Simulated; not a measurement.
# CH₅AlBClGe: a spread of methods and bases

How do the results and run time of CH₅AlBClGe respond when the settings are drawn wide?

The runs use an electronic-structure code, Gaussian basis; the settings change from run to run.

### 1 The relaxed structure

The structure was relaxed beforehand with PBE0-D4 in a triple-zeta def2 set.

10 atoms, charge 0, spin multiplicity 1.

Atoms are counted from 1 here; the program's logs count them from 0.

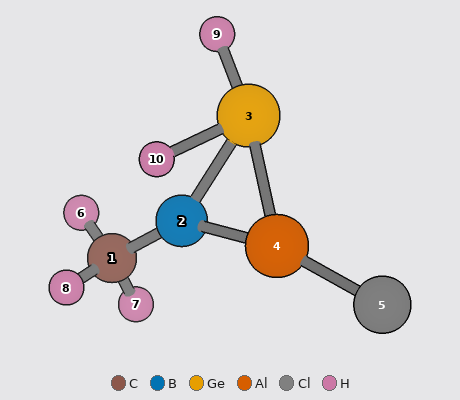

The structure; carbon brown, boron blue, germanium amber, aluminium orange, chlorine grey, hydrogen pink; atoms are numbered from 1 in the order of the file.

As a file:

```xyz
10

C    -1.00241   -1.30356    0.16614
B    -0.06970   -0.07096   -0.07932
Ge    1.49257    1.03111    0.75818
Al    0.20686    1.64687   -1.18838
Cl   -0.33610    3.47052   -2.06905
H    -0.69324   -1.89197    1.03530
H    -2.03056   -0.97129    0.33664
H    -1.02766   -1.97438   -0.69846
H     2.30536    0.42371    1.95226
H     1.23816   -0.41116   -0.21052
```

### 2 revPBE0/def2-mTZVP

This run has charge +1, multiplicity 2, relativity set to scalar.

Contents of in.yaml:

```yaml
crystal:
  periodic: [false, false, false]
  atoms:
    - {symbol: C, position_ang: [-1.002411, -1.303559, 0.166144]}
    - {symbol: B, position_ang: [-0.069696, -0.070963, -0.079319]}
    - {symbol: Ge, position_ang: [1.492573, 1.031106, 0.758175]}
    - {symbol: Al, position_ang: [0.206865, 1.646874, -1.188380]}
    - {symbol: Cl, position_ang: [-0.336099, 3.470517, -2.069047]}
    - {symbol: H, position_ang: [-0.693240, -1.891967, 1.035300]}
    - {symbol: H, position_ang: [-2.030558, -0.971287, 0.336643]}
    - {symbol: H, position_ang: [-1.027658, -1.974379, -0.698458]}
    - {symbol: H, position_ang: [2.305360, 0.423713, 1.952264]}
    - {symbol: H, position_ang: [1.238163, -0.411156, -0.210522]}
basis:
  gaussian: {orbitals: def2-mTZVP}
total_charge: 1
magnetization: {spin_polarized: true, initial_magnetization: 1}
hamiltonian: {xc: {name: revPBE0}, pseudopotentials: {relativity: scalar}}
```

On the command line:

```
dft run in.yaml --threads 4 --pin off --events-out ev --progress --plain --max-ram 10444MiB
```

The program printed:

```text
Functional definition: revPBE0
  name "revPBE0"
  cite "Zhang & Yang, Phys. Rev. Lett. 80, 890 (1998) doi:10.1103/PhysRevLett.80.890"
  cite "Adamo & Barone, J. Chem. Phys. 110, 6158 (1999) doi:10.1063/1.478522"
  cite "Perdew, Burke & Ernzerhof, Phys. Rev. Lett. 77, 3865 (1996) doi:10.1103/PhysRevLett.77.3865"
  parameter a = 0.25
  parameter kappa = 1.245
  parameter beta = 0.06672455060314922
  exchange = (1 - a)*pbe_x(kappa = kappa, mu = beta*pi^2/3) + a*exact_x
  correlation = pbe_c(beta = beta)
1246 factors; integrals over basis functions are off by at most 1.1e-3 eV
mean field evaluation 1: about -77912.6429 eV, gradient 5.6e1 eV
mean field evaluation 2: about -77809.5205 eV, gradient 1.2e2 eV
mean field evaluation 4: about -77929.1746 eV, gradient 1.1e1 eV
mean field evaluation 8: about -77929.8342 eV, gradient 5.8e-1 eV
mean field evaluation 16: about -77929.9073 eV, gradient 1.0e-1 eV
mean field evaluation 32: about -77929.9075 eV, gradient 4.8e-5 eV
mean field -77929.90751529 eV, -2863.8712783985 hartree, gradient 1.1e-5 eV, S^2 0.758874; 2 other end points of the search recorded, 0 dependent functions left out
reference -77929.90755942 eV, -2863.8712800203 hartree; 39, 38 occupied and 94, 95 virtual orbitals, 1246 factors
Total energy: -77929.90755942 eV, -2863.8712800203 hartree
Relativity: scalar
```

Wall time 11 s (4 threads of Arm Neoverse N1, shared host); peak memory 0.47 GiB.

⟨S²⟩ 0.759.

### 3 r2SCANh/cc-pVTZ

Set apart from the defaults: multiplicity 3, D3(BJ) with three-body dispersion, high accuracy.

in.yaml, as its differences from that of step 2:

```diff
@@ -14,5 +14,5 @@
 basis:
-  gaussian: {orbitals: def2-mTZVP}
-total_charge: 1
-magnetization: {spin_polarized: true, initial_magnetization: 1}
-hamiltonian: {xc: {name: revPBE0}, pseudopotentials: {relativity: scalar}}
+  gaussian: {orbitals: cc-pVTZ}
+magnetization: {spin_polarized: true, initial_magnetization: 2}
+hamiltonian: {xc: {name: r2SCANh}, dispersion: d3bjatm}
+accuracy: high
```

Same command.

The program printed, shortened:

```text
Functional definition: r2SCANh
  name "r2SCANh"
  cite "Bursch, Neugebauer, Ehlert & Grimme, J. Chem. Phys. 156, 134105 (2022) doi:10.1063/5.0086040"
  cite "Furness, Kaplan, Ning, Perdew & Sun, J. Phys. Chem. Lett. 11, 8208 (2020) doi:10.1021/acs.jpclett.0c02405"
  cite "Furness, Kaplan, Ning, Perdew & Sun, J. Phys. Chem. Lett. 11, 9248 (2020) doi:10.1021/acs.jpclett.0c03077"
  parent r2scan
[...]
4115 factors; integrals over basis functions are off by at most 1.5e-8 eV
[...]
mean field -77429.79483593 eV, -2845.4924764204 hartree, gradient 8.6e-8 eV, S^2 2.019025; 7 other end points of the search recorded, 0 dependent functions left out
reference -77429.79484006 eV, -2845.4924765722 hartree; 40, 38 occupied and 201, 203 virtual orbitals, 4115 factors
Total energy: -77429.87122053 eV, -2845.4952835026 hartree
```

It took 3.7 min on 4 threads of Arm Neoverse N1, shared host; peak memory 2.4 GiB.

⟨S²⟩ 2.019.

### 4 B97M-V/aug-cc-pVDZ

Set apart from the defaults: the search for lower states set to full.

in.yaml, as its differences from that of step 3:

```diff
@@ -14,5 +14,5 @@
 basis:
-  gaussian: {orbitals: cc-pVTZ}
-magnetization: {spin_polarized: true, initial_magnetization: 2}
-hamiltonian: {xc: {name: r2SCANh}, dispersion: d3bjatm}
-accuracy: high
+  gaussian: {orbitals: aug-cc-pVDZ}
+hamiltonian: {xc: {name: B97M-V}}
+scf: {lower_state_search: full}
+output: {forces: true}
```

Launched as before.

The program printed, shortened:

```text
Functional definition: B97M-V
  name "B97M-V"
  cite "Mardirossian & Head-Gordon, J. Chem. Phys. 142, 074111 (2015) doi:10.1063/1.4907719"
  cite "Becke, J. Chem. Phys. 107, 8554 (1997) doi:10.1063/1.475007"
  cite "Vydrov & Van Voorhis, J. Chem. Phys. 133, 244103 (2010) doi:10.1063/1.3521275"
  # Of w^i u^j: cxij and so on, Table III.
[...]
  gx(w, u) = cx00 + cx01*u + cx02*u^2 + (cx10 + cx11*u)*w
  gss(w, u) = css00 + css02*u^2 + css10*w + (css32*w^3 + css42*w^4)*u^2
  gos(w, u) = cos00 + cos01*u + cos03*u^3 + cos10*w + cos32*w^3*u^2
[...]
      + integral(e_c_pw_mod_opposite_spin*gos(b97_w_opposite, b97_u_opposite)) + vv10(b, c)
1837 factors; their error is unknown
[...]
mean field -77417.63152580 eV, -2845.0454830179 hartree, gradient 1.1e-5 eV, S^2 0.000000; 0 other end points of the search recorded, 0 dependent functions left out
[...]
Atom 0 at    -1.002411    -1.303559     0.166144 Å, force     0.055914     0.093561    -0.064285 eV/Å
Atom 1 at    -0.069696    -0.070963    -0.079319 Å, force    -0.194188    -0.078726     0.128731 eV/Å
Atom 2 at     1.492573     1.031106     0.758175 Å, force     0.022651     0.038632    -0.014691 eV/Å
Atom 3 at     0.206865     1.646874    -1.188380 Å, force     0.128235    -0.324601     0.077067 eV/Å
Atom 4 at    -0.336099     3.470517    -2.069047 Å, force    -0.144597     0.450520    -0.215581 eV/Å
Atom 5 at    -0.693240    -1.891967     1.035300 Å, force     0.009926    -0.035827     0.036853 eV/Å
Atom 6 at    -2.030558    -0.971287     0.336643 Å, force    -0.051573    -0.010778     0.009015 eV/Å
Atom 7 at    -1.027658    -1.974379    -0.698458 Å, force    -0.022109    -0.050053    -0.019173 eV/Å
Atom 8 at     2.305360     0.423713     1.952264 Å, force     0.061465    -0.025411     0.106917 eV/Å
Atom 9 at     1.238163    -0.411156    -0.210522 Å, force     0.134277    -0.057316    -0.044853 eV/Å
Dipole moment:     0.031036    -0.210475     0.137716 e Å
```

Wall time 29 s (4 threads of Arm Neoverse N1, shared host); peak memory 0.46 GiB.

Largest force 0.520 eV/Å, dipole 1.22 D.

### 5 revPBE/x2c-TZVPPall

Set apart from the defaults: atoms shaken by 0.15 Å, D3(BJ) dispersion, the search for lower states set to light.

Contents of in.yaml:

```yaml
crystal:
  periodic: [false, false, false]
  atoms:
    - {symbol: C, position_ang: [-0.785938, -1.256211, 0.191524]}
    - {symbol: B, position_ang: [0.076785, -0.269010, -0.310116]}
    - {symbol: Ge, position_ang: [1.424485, 1.286564, 0.642731]}
    - {symbol: Al, position_ang: [0.387263, 1.558251, -1.239631]}
    - {symbol: Cl, position_ang: [-0.442880, 3.606526, -2.158860]}
    - {symbol: H, position_ang: [-0.792061, -2.028360, 1.043831]}
    - {symbol: H, position_ang: [-2.265186, -1.149715, 0.228209]}
    - {symbol: H, position_ang: [-1.075452, -2.009997, -0.835050]}
    - {symbol: H, position_ang: [2.344177, 0.456621, 2.010463]}
    - {symbol: H, position_ang: [1.288412, -0.579390, -0.117948]}
basis:
  gaussian: {orbitals: x2c-TZVPPall}
hamiltonian: {xc: {name: revPBE}, dispersion: d3bj}
scf: {lower_state_search: light}
```

The command is unchanged.

The program printed:

```text
Functional definition: revPBE
  name "revPBE"
  cite "Zhang & Yang, Phys. Rev. Lett. 80, 890 (1998) doi:10.1103/PhysRevLett.80.890"
  cite "Perdew, Burke & Ernzerhof, Phys. Rev. Lett. 77, 3865 (1996) doi:10.1103/PhysRevLett.77.3865"
  parameter kappa = 1.245
  parameter beta = 0.06672455060314922
  exchange = pbe_x(kappa = kappa, mu = beta*pi^2/3)
  correlation = pbe_c(beta = beta)
1589 factors; their error is unknown
mean field evaluation 1: about -78044.7825 eV, gradient 9.1e1 eV
mean field evaluation 2: about -77836.1023 eV, gradient 2.0e2 eV
mean field evaluation 4: about -78060.8515 eV, gradient 4.0e1 eV
mean field evaluation 8: about -78067.8264 eV, gradient 1.0e0 eV
mean field evaluation 16: about -78067.8089 eV, gradient 9.5e-3 eV
mean field -78067.80890444 eV, -2868.9390609767 hartree, gradient 8.5e-5 eV, S^2 0.000000; 0 other end points of the search recorded, 0 dependent functions left out
reference -78067.80896415 eV, -2868.9390631709 hartree; 39, 39 occupied and 225, 225 virtual orbitals, 1589 factors
Total energy: -78068.40884311 eV, -2868.9611083161 hartree
Relativity: scalar
```

It took 4.9 s on 4 threads of Arm Neoverse N1, shared host; peak memory 0.39 GiB.

### 6 B97/def2-SVP

This run has atoms shaken by 0.08 Å, high accuracy.

Contents of in.yaml:

```yaml
crystal:
  periodic: [false, false, false]
  atoms:
    - {symbol: C, position_ang: [-1.156735, -1.363129, 0.226214]}
    - {symbol: B, position_ang: [-0.155847, -0.001394, -0.107882]}
    - {symbol: Ge, position_ang: [1.509184, 1.049797, 0.655593]}
    - {symbol: Al, position_ang: [0.205550, 1.466151, -1.218457]}
    - {symbol: Cl, position_ang: [-0.223421, 3.637219, -1.992640]}
    - {symbol: H, position_ang: [-0.676379, -1.815788, 0.965116]}
    - {symbol: H, position_ang: [-2.093623, -0.923627, 0.394510]}
    - {symbol: H, position_ang: [-0.946435, -1.940746, -0.713223]}
    - {symbol: H, position_ang: [2.466058, 0.438692, 1.932909]}
    - {symbol: H, position_ang: [1.132168, -0.348370, -0.119351]}
basis:
  gaussian: {orbitals: def2-SVP}
hamiltonian: {xc: {name: B97}}
accuracy: high
```

Same command.

The program printed, shortened:

```text
Functional definition: B97
  name "B97"
  cite "Becke, J. Chem. Phys. 107, 8554 (1997) doi:10.1063/1.475007"
[...]
      + integral(e_c_pw_opposite_spin*poly(b97_u_opposite, cos0, cos1, cos2))
2601 factors; integrals over basis functions are off by at most 2.3e-8 eV
[...]
mean field -77411.32556350 eV, -2844.8137431774 hartree, gradient 7.9e-8 eV, S^2 0.000000; 0 other end points of the search recorded, 0 dependent functions left out
reference -77411.32556587 eV, -2844.8137432646 hartree; 39, 39 occupied and 82, 82 virtual orbitals, 2601 factors
Total energy: -77411.32556587 eV, -2844.8137432646 hartree
```

Wall time 22 s (4 threads of Arm Neoverse N1, shared host); peak memory 0.85 GiB.

(Continued in part 2 of 2.)
